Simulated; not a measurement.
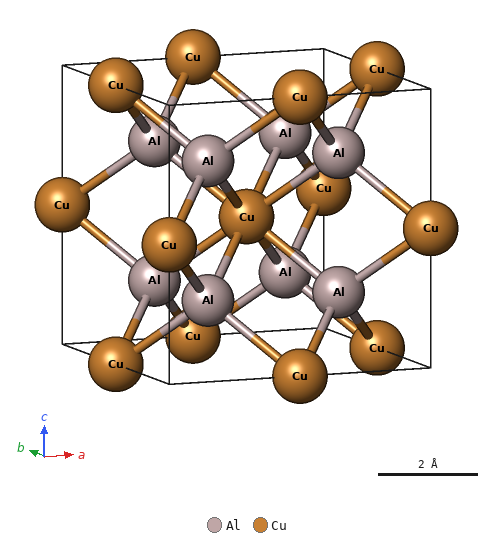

The structure as given in the input (ball-and-stick view of the cell 4 times as large as that of the calculation, set on its symmetry axes, seen slightly off an axis). Near neighbours in the crystal (not all of them lie inside the picture): Al has 4 Cu at 2.47 Å; Cu has 8 Al at 2.47 Å.

## Run report: Al2Cu, phonon calculation

- system: Al2Cu (Fm-3m, 3 atoms in the cell)
- method: DFT LDA, scalar-relativistic, plane waves, PAW, no spin polarisation

The structure derives from a Materials Project entry. It belongs to a series of runs on one base structure; here: phonons at volume × 1.02.

### The input
```yaml
crystal:
  lattice:
    - [-2.0183702562, 2.0183702562, 2.8544065902]
    - [2.0183702562, -2.0183702562, 2.8544065902]
    - [2.0183702562, 2.0183702562, -2.8544065902]
  atoms:
    - { symbol: Al, position: [0.75, 0.25, 0.5] }
    - { symbol: Al, position: [0.25, 0.75, 0.5] }
    - { symbol: Cu, position: [0.5, 0.5, 0.0] }
basis:
  ecutwfc: 420
kpoints:
  mp_grid: { grid: [14, 14, 14] }
hamiltonian:
  xc: lda
scf:
  occupations: { method: fermi_dirac, width: 0.15 }
output:
  eigenvalues: true
phonons:
  method: dfpt
  eigenvectors: true
```

Run as:
```bash
dft run input.yaml --threads 1 --pin off --max-ram 3072MiB --backend cpu --events-out ev --progress --plain --runs-dir out
```

### Log
```
zone centre: on kpoints.mp_grid the ground state, and the responses unless they are solved on pairs of k-points, stand on 244 of the mesh's 2744 k-points, reduced under 8 symmetry operations, with k and −k counted as one. Each operation leaves every solved displacement unchanged or reverses it
Engine: dft, aarch64-unknown-linux-gnu
Pseudopotentials: kind: paw
Pseudopotential: Al, paw, valence charge 3, recommended cutoff 420 eV (normal), Al.paw
Pseudopotential: Cu, paw, valence charge 19, recommended cutoff 420 eV (normal), Cu.paw
Functional definition: SPW92
  exchange = slater_x
  correlation = pw_c
Crystal: 3 atoms, lattice volume = 46.513 Å³
Basis set: ecut = 420 eV, 941 PW (Γ), exchange–correlation on 54×54×54 points (8 copies of the dense FFT grid, shifted against one another)
Bands: 17, of which v1, the nominal top of the filled ones, is band 13 counted from 1 (12 counted from 0)
Symmetry: 48 space group operations
k-points: 244 of 2744 (irreducible under 8 space group operations, time reversal used)
Non-local potential: Al, projectors of the file, l = 0: 2, l = 1: 2, l = 2: 1
Non-local potential: Cu, projectors of the file, l = 0: 3, l = 1: 2, l = 2: 3, l = 3: 1
PAW form: soft (Blöchl's): semilocal exchange-correlation on the pseudo side does not see the compensation charge
PAW frozen core: Al, regenerated for the run's functional, and the local potential with it (the file was generated under x = pbe(κ = 0.804, μ = 0.2195149727645171), c = pbe(β = 0.06672455060314922))
PAW frozen core: Cu, regenerated for the run's functional, and the local potential with it (the file was generated under x = pbe(κ = 0.804, μ = 0.2195149727645171), c = pbe(β = 0.06672455060314922))
PAW one-centre angular grid: Al, 110 points (default); XC on 64 Gauss nodes
PAW one-centre angular grid: Cu, 590 points (default); XC on 64 Gauss nodes
Initial density: superposition of atomic densities (neutral atoms: chi_scale 0, normalization atom), corrected by the library's trained network
Initial wavefunctions: pseudopotential atomic-orbital guess
Functional: x = slater, c = lda
SCF iter   1: F=—  HF=-7582.147770 eV  |F-HF|=—  |Δ(HF+E_count)|=         —  Δρ=8.13e-3  dr2=1.28e-2  ethr=1.77e-3  ⟨swp⟩=5.1  Hψ=20767  notcnv=0
preconditioner: auto → Kerker (q_TF=auto, 2.460 Å⁻¹)  [metal: Δε(μ)=0.030 eV  Ē_g=8.530 eV  σ=0.150 eV  W_gap=0.05  n_scr=14 (ndim 8)  ℏωp=22.4 eV  f_vac=0.001  D(μ)=0.85/eV (n_scr^D=0)]
SCF iter   2: F=—  HF=-7582.144279 eV  |F-HF|=—  |Δ(HF+E_count)|=   3.49e-3  Δρ=2.52e-3  dr2=3.40e-3  ethr=5.13e-5  ⟨swp⟩=2.6  Hψ=9226  notcnv=0
SCF iter   3: F=—  HF=-7582.143832 eV  |F-HF|=—  |Δ(HF+E_count)|=   4.47e-4  Δρ=1.65e-3  dr2=1.09e-3  ethr=1.36e-5  ⟨swp⟩=1.0  Hψ=4148  notcnv=0
SCF iter   4: F=—  HF=-7582.143569 eV  |F-HF|=—  |Δ(HF+E_count)|=   2.63e-4  Δρ=2.10e-4  dr2=2.79e-5  ethr=4.38e-6  ⟨swp⟩=1.8  Hψ=5698  notcnv=0
SCF iter   5: F=—  HF=-7582.143560 eV  |F-HF|=—  |Δ(HF+E_count)|=   8.41e-6  Δρ=5.90e-5  dr2=1.80e-6  ethr=1.12e-7  ⟨swp⟩=2.3  Hψ=6174  notcnv=0
SCF iter   6: F=—  HF=-7582.143557 eV  |F-HF|=—  |Δ(HF+E_count)|=   2.63e-6  Δρ=1.15e-5  dr2=7.35e-8  ethr=7.19e-9  ⟨swp⟩=1.9  Hψ=5944  notcnv=0
SCF iter   7: F=—  HF=-7582.143557 eV  |F-HF|=—  |Δ(HF+E_count)|=   1.78e-9  Δρ=7.88e-6  dr2=3.45e-8  ethr=2.94e-10  ⟨swp⟩=1.2  Hψ=4404  notcnv=0
SCF iter   8: F=—  HF=-7582.143557 eV  |F-HF|=—  |Δ(HF+E_count)|=   4.41e-9  Δρ=1.32e-6  dr2=1.06e-9  ethr=1.38e-10  ⟨swp⟩=2.1  Hψ=6201  notcnv=0
SCF iter   9: F=—  HF=-7582.143557 eV  |F-HF|=—  |Δ(HF+E_count)|=  1.98e-10  Δρ=2.25e-7  dr2=2.85e-11  ethr=4.23e-12  ⟨swp⟩=2.7  Hψ=6499  notcnv=0
SCF iter  10: F=-7582.143557 eV  HF=-7582.143557 eV  |F-HF|=2.73e-12  |Δ(HF+E_count)|=  1.82e-12  Δρ=2.52e-8  dr2=3.67e-13  ethr=1.00e-12  ⟨swp⟩=5.0  Hψ=15780  notcnv=0
SCF 1 converged in 10 iterations: F = -7582.143557 eV  dr2 = 3.67e-13
  greatest PAW one-centre occupation: 1.000 electrons in one spin orbital (limit 2), on the Cu atom at site 2 (counted from 0), in its partial waves of l = 0
```

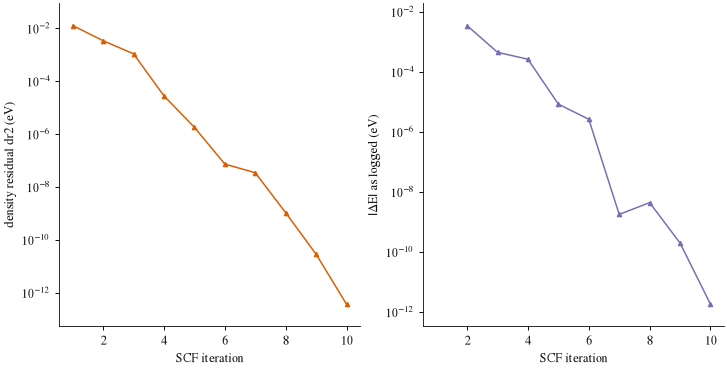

Convergence of the self-consistent field: density residual dr2 and size of the energy change against the SCF iteration. The residual falls at every step.

```
DFPT response loops at Γ: preconditioner auto → Kerker (q_TF=auto, 2.460 Å⁻¹) (partly filled bands, converged f_vac=0.000); β = 1.00, the filter's whole step (`scf.mixing.beta` (0.50) is not read by the response loops under this deck's `scf.mixing.preconditioner`; to damp them name `kerker` or `kerker_dos`, under which they read `scf.mixing.beta`, and type it under 1.00, their step now; both keys bind the ground state too); Broyden in place of MSR1
SCF converged after 10 iterations
Free energy (F): -7582.143557 eV
Harris-Foulkes:  -7582.143557 eV  (|F-HF|=2.73e-12)
Internal energy: -7582.081138 eV  (E = F + TS)
E sigma→0 (E₀):  -7582.112348 eV
Entropy (-TS):   -0.062420 eV (-20.807 meV/atom)
Fermi energy:    9.331259 eV
--- Per-component energies (eV) ---
  E_band       = -491.154551
  E_kinetic    = 347.802829
  E_local      = -5874.804641  (includes V_loc(G=0)·N_el)
  E_nonlocal   = 407.573044
  E_hartree    = 2626.211618
  E_xc         = -169.648148
  E_vxc        = -176.630340  (∫ρ·V_xc dr)
  E_paw        = -2472.943623  (= ΣΔE_a)
  E_vpaw       = -447.518800  (= ΣTr[D̂ρ^β])
  E_aug_tail   = 0.000165  (compensation charges beyond the density's cutoff)
  E_ewald      = -2446.833475
  E_core_change = 0.561093  (= ΣΔE_core)
  E_smearing   = -0.062420  (= −TS)
  E_closure    = 0.000000  (closes the sum)
  Σ components = -7582.143557   (vs F -7582.143557, Δ=0.00e0)
--- Band table (eV; the first three rows and the last of 244) ---
  k-point 0: bands = ["-103.7885", "-61.5809", "-61.5809", "-61.5809", "-1.0320", "4.6388", "4.6388", "4.6388", "5.2250", "5.2250", "12.2170", "12.2170", "12.2170", "12.3351", "12.3351", "12.3351", "13.6177"]
  k-point 1: bands = ["-103.7885", "-61.5809", "-61.5809", "-61.5809", "-0.9394", "4.6104", "4.6533", "4.6533", "5.2083", "5.2332", "11.1070", "11.1070", "11.8442", "11.8571", "13.5719", "13.5719", "14.2681"]
  k-point 2: bands = ["-103.7885", "-61.5809", "-61.5809", "-61.5809", "-0.6622", "4.5305", "4.6974", "4.6974", "5.1585", "5.2562", "10.0754", "10.0754", "10.8842", "11.1848", "13.3569", "14.9585", "14.9585"]
  k-point 243: bands = ["-103.7885", "-61.5811", "-61.5810", "-61.5810", "3.1158", "3.3761", "4.0577", "5.1512", "5.1512", "5.3910", "5.5010", "7.3246", "7.3246", "9.7273", "10.8684", "18.3714", "20.0473"]
--- Phonons (Γ-DFPT): 2 representative perturbations + reference, on 244 of 2744 k-points (Σ response iterations 7) ---
  k mesh reduced under 8 symmetry operations, with k and −k counted as one. Each operation leaves every solved displacement unchanged or reverses it
  ASR residual: 3.531e-4 → 0.000e0 eV/Å²; symmetrization residual: 4.940e-6 eV/Å²
  ASR residual per site (eV/Å²): 1.84e-5 1.84e-5 3.53e-4
  Γ frequencies (cm⁻¹): 0.00 0.00 0.00 260.71 260.71 260.71 282.45 282.45 282.45
  non-analytic LO–TO correction: not included (Born effective charges unavailable; polar crystals: no LO–TO splitting at Γ)
```

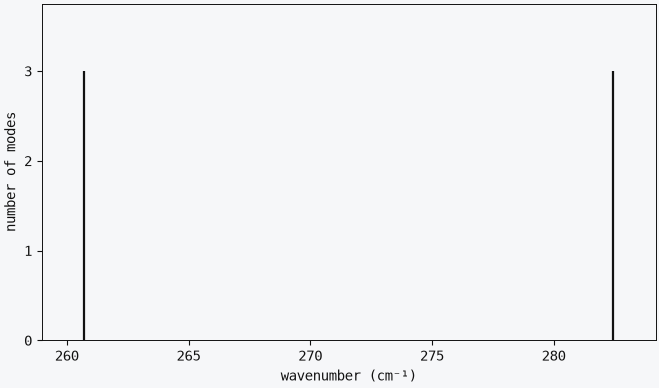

Optical phonons at the zone centre (no LO–TO term); neighbouring modes closer than 3 cm⁻¹ are counted in one stick. 6 modes from 261 to 282 cm⁻¹, none imaginary.

### Key numbers

| quantity | value |
| --- | --- |
| outcome | converged |
| space group (tolerance 0.01 Å) | Fm-3m (225) |
| electrons treated | 25 |
| free energy | −7582.1436 eV |
| Fermi energy | 9.331 eV |
| gap on the k-point mesh | none (metallic) |
| hardware | 1 thread of Arm Neoverse V1, 24 GiB of memory available, shared host |
| wall time | 60 s |
| peak memory | 0.81 GiB |

### Remarks

Results for this metal are sensitive to the k-point mesh.
